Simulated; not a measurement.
Single-point calculation, with input and output: Si

System: Si (Fd-3m, 2 atoms in the cell).
Method: DFT PBE, scalar-relativistic, plane waves, PAW, no spin polarisation.

The structure derives from a Materials Project entry. Figures and captions count atoms from 1; the log counts them from 0 in places.

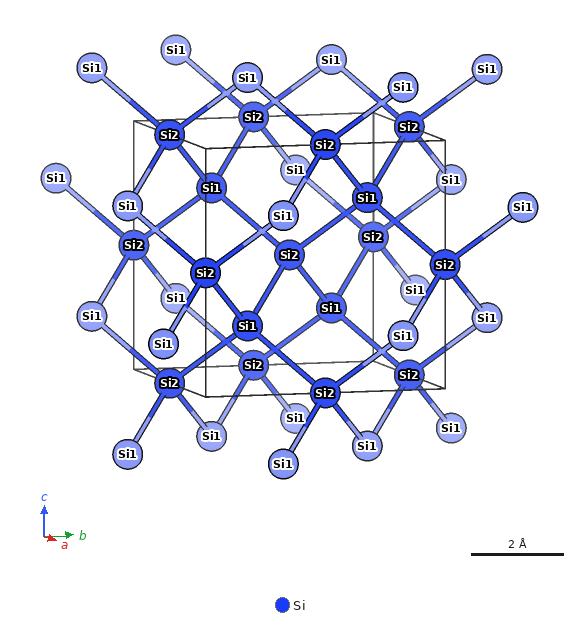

The input geometry (ball-and-stick view of the cell 4 times as large as that of the calculation, set on its symmetry axes, seen slightly off an axis; neighbours outside the cell are drawn fainter; atoms are numbered from 1 in the order of the input).

### The input
```yaml
crystal:
  lattice:
    - [0.0, 2.72185119, 2.72185119]
    - [2.72185119, 0.0, 2.72185119]
    - [2.72185119, 2.72185119, 0.0]
  atoms:
    - { symbol: Si, position: [0.75, 0.75, 0.75] }
    - { symbol: Si, position: [0.5, 0.5, 0.5] }
basis:
  ecutwfc: 420
kpoints:
  mp_grid: { grid: [6, 6, 6] }
hamiltonian:
  xc: pbe
scf:
  occupations: { method: gaussian, width: 0.1 }
output:
  forces: true
  stress: true
  eigenvalues: true
```

Hardware: 8 threads of Intel Xeon (Granite Rapids), 32 GiB of memory available, shared host.

Launched with:
```bash
dft run input.yaml --threads 8 --pin off --max-ram 20480MiB --backend cpu --events-out ev --progress --plain --runs-dir out
```

### The program's output
```
Engine: dft, x86_64-unknown-linux-gnu
Pseudopotentials: kind: paw
Pseudopotential: Si, paw, valence charge 4, recommended cutoff 420 eV (normal), Si.paw
Functional definition: PBE
  parameter kappa = 0.804
  parameter beta = 0.06672455060314922
  exchange = pbe_x(kappa = kappa, mu = beta*pi^2/3)
  correlation = pbe_c(beta = beta)
Crystal: 2 atoms, lattice volume = 40.330 Å³
Basis set: ecut = 420 eV, 749 PW (Γ), exchange–correlation on 54×54×54 points (8 copies of the dense FFT grid, shifted against one another)
Bands: 8, of which v1, the nominal top of the filled ones, is band 4 counted from 1 (3 counted from 0)
Symmetry: 48 space group operations
Space group: Fd-3m (ITA 227), of the structure as read, at distance tolerance 3.4e-5 Å
k-points: 16 of 216
Non-local potential: Si, projectors of the file, l = 0: 2, l = 1: 2, l = 2: 2
PAW form: soft (Blöchl's): semilocal exchange-correlation on the pseudo side does not see the compensation charge
PAW one-centre angular grid: Si, 110 points (default); XC on 64 Gauss nodes
Initial density: superposition of atomic densities (neutral atoms: chi_scale 0, normalization atom), corrected by the library's trained network
Initial wavefunctions: pseudopotential atomic-orbital guess
Functional: x = pbe(κ = 0.804, μ = 0.2195149727645171), c = pbe(β = 0.06672455060314922)
SCF iter   1: F=—  HF=-1271.593692 eV  |F-HF|=—  |Δ(HF+E_count)|=         —  Δρ=8.96e-4  dr2=1.62e-4  ethr=1.77e-3  ⟨swp⟩=5.5  Hψ=1098  notcnv=0
preconditioner: auto → none  [insulator: Δε(μ)=0.723 eV  Ē_g=9.446 eV  σ=0.100 eV  W_gap=1.00  n_scr=8 (ndim 8)  ℏωp=16.5 eV  f_vac=0.000  D(μ)=0.00/eV (n_scr^D=0)  ε∞_Penn≈4.1]
SCF iter   2: F=—  HF=-1271.594007 eV  |F-HF|=—  |Δ(HF+E_count)|=   3.15e-4  Δρ=3.99e-4  dr2=3.19e-5  ethr=2.03e-6  ⟨swp⟩=2.2  Hψ=320  notcnv=0
SCF iter   3: F=—  HF=-1271.594044 eV  |F-HF|=—  |Δ(HF+E_count)|=   3.78e-5  Δρ=7.63e-5  dr2=1.72e-6  ethr=3.98e-7  ⟨swp⟩=2.1  Hψ=189  notcnv=0
SCF iter   4: F=—  HF=-1271.594045 eV  |F-HF|=—  |Δ(HF+E_count)|=   3.59e-7  Δρ=3.28e-5  dr2=3.22e-7  ethr=2.15e-8  ⟨swp⟩=1.0  Hψ=128  notcnv=0
iter 5 did not close the SCF: its close was put off for the readings that it lacked (scf_convergence_deferred on its scf_iter line)
SCF iter   5: F=-1271.594045 eV  HF=-1271.594045 eV  |F-HF|=7.01e-10  |Δ(HF+E_count)|=   8.94e-8  Δρ=1.17e-6  dr2=3.10e-10  ethr=4.02e-9  ⟨swp⟩=2.4  Hψ=196  notcnv=0
SCF iter   6: F=-1271.594045 eV  HF=-1271.594045 eV  |F-HF|=1.82e-12  |Δ(HF+E_count)|=  9.30e-10  Δρ=7.81e-8  dr2=1.42e-12  ethr=3.88e-12  ⟨swp⟩=1.0  Hψ=384  notcnv=0
SCF 1 converged in 6 iterations: F = -1271.594045 eV  dr2 = 1.42e-12
  greatest PAW one-centre occupation: 0.632 electrons in one spin orbital (limit 2), on the Si atom at site 1 (counted from 0), in its partial waves of l = 0
```

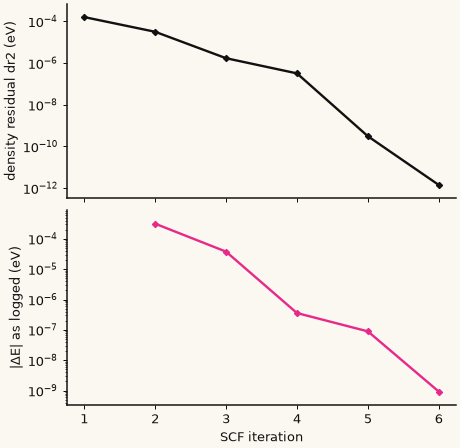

Convergence of the self-consistent field: density residual dr2 and size of the energy change against the SCF iteration. The residual falls at every step.

```
SCF converged after 6 iterations
Free energy (F): -1271.594045 eV
Harris-Foulkes:  -1271.594045 eV  (|F-HF|=1.82e-12)
Internal energy: -1271.594045 eV  (E = F + TS)
E sigma→0 (E₀):  -1271.594045 eV
Fermi energy:    6.515569 eV
--- Per-component energies (eV) ---
  E_band       = 8.967042
  E_kinetic    = 80.715014
  E_local      = -55.345529  (includes V_loc(G=0)·N_el)
  E_nonlocal   = 51.908520
  E_hartree    = 15.060539
  E_xc         = -110.337584
  E_vxc        = -93.440099  (∫ρ·V_xc dr)
  E_paw        = -1025.609057  (= ΣΔE_a)
  E_vpaw       = -4.991959  (= ΣTr[D̂ρ^β])
  E_aug_tail   = 0.000012  (compensation charges beyond the density's cutoff)
  E_ewald      = -227.985960
  E_smearing   = -0.000000  (= −TS)
  E_closure    = 0.000000  (closes the sum)
  Σ components = -1271.594045   (vs F -1271.594045, Δ=0.00e0)
--- Forces (eV/Å), atoms counted from 1 ---
  atom   1  Si    -0.00000000     0.00000000     0.00000000
  atom   2  Si    -0.00000000    -0.00000000     0.00000000
  max |Σ_I F_I| component: 6.48e-17 eV/Å
--- Stress (GPa, compression-positive) ---
        1.405458      -0.000000       0.000000
       -0.000000       1.405458       0.000000
       -0.000000       0.000000       1.405458
  P = ⅓ Tr σ = 1.4055 GPa (14.055 kbar)
--- Band table (eV; the first three rows and the last of 16) ---
  k-point 0: bands = ["-5.7515", "6.1624", "6.1624", "6.1624", "8.7170", "8.7170", "8.7170", "9.4446"]
  k-point 1: bands = ["-5.3924", "3.7862", "5.7145", "5.7145", "8.4864", "9.3608", "9.3608", "11.5520"]
  k-point 2: bands = ["-4.3836", "0.8487", "5.1669", "5.1669", "7.8969", "9.6623", "9.6623", "13.9963"]
  k-point 15: bands = ["-1.5149", "-1.5149", "2.5448", "2.5448", "8.9080", "8.9080", "12.8946", "12.8946"]
```

### Summary

- outcome: converged
- space group (tolerance 0.01 Å): Fd-3m (227)
- electrons treated: 8
- free energy: −1271.5940 eV
- Fermi energy: 6.516 eV
- gap on the k-point mesh: 0.72 eV
- pressure: 1.41 GPa
- largest force (length of the vector): under 0.001 eV/Å
- peak memory: 0.33 GiB

The PBE single point behind this (2 atoms in its input) took 0.17 s of wall time on 8 threads of Intel Xeon 6975P-C (Granite Rapids). The machine was shared, and the program was a development build.
